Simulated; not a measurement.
# Relaxation around N on the F site in LiF

N on the F site in LiF, a crystal with space group Fm3̄m: charge state −2, in a supercell of 54 atoms. The atoms were relaxed with PBEsol.

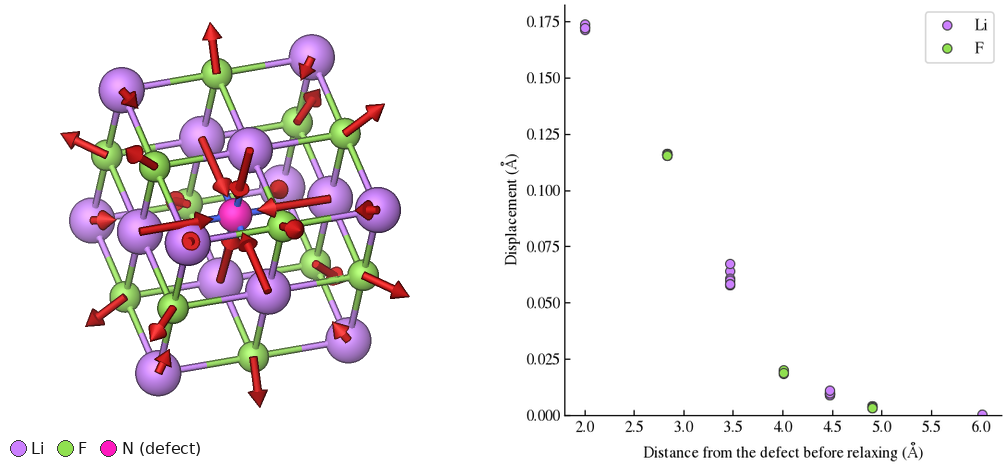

Left: the surroundings of the defect before relaxing, with arrows 9 times as long as the displacements. Right: how far each other atom moves.

The nearest neighbours of the N atom are six Li. Their distance from it shrinks from 2.00 to 1.83 Å on average. The largest displacement of another atom is 0.17 Å; beyond 4.2 Å, half the shortest distance between a defect and its periodic image, no atom moves by more than 0.02 Å.

Run time: 23 s on 4 threads of Arm Neoverse V1, shared host (relaxation of atoms, PBEsol, Li27NF26, 54 atoms, charge -2, k-mesh 1×1×1, cutoff 420 eV).
